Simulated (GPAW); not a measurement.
# Electron bands of Na₂S

Na₂S (space group Fm3̄m, No. 225), a = 6.547 Å. The bands below were taken from a PBE calculation by GPAW (a plane-wave cutoff of 450 eV). Dots are the computed points. Zero is the top of the valence band.

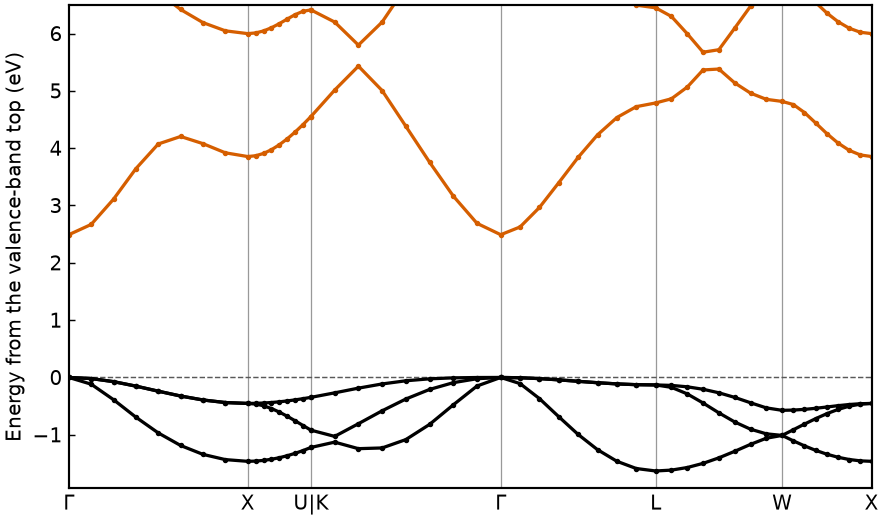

Both band edges lie at Γ on this path. The gap is 2.49 eV and direct on this path, to within 0.01 eV. The uppermost set of filled bands, three in number, spans 1.6 eV on these lines. PBE as a rule gives too small a gap, so the measured one is probably larger.

Measured cost of this study's runs, whether or not they are used above (GPAW, PBE, Na2S, 3 atoms, cutoff 450 eV), all on 4 MPI ranks of Arm Neoverse V2, shared host:

| run | k-mesh | wall time |
| --- | --- | --- |
| SCF | 6×6×6 | 5 s |
| bands | – | 7.7 s |

Each time is that of one step. Some steps read the files of earlier runs, which need not all be listed here.
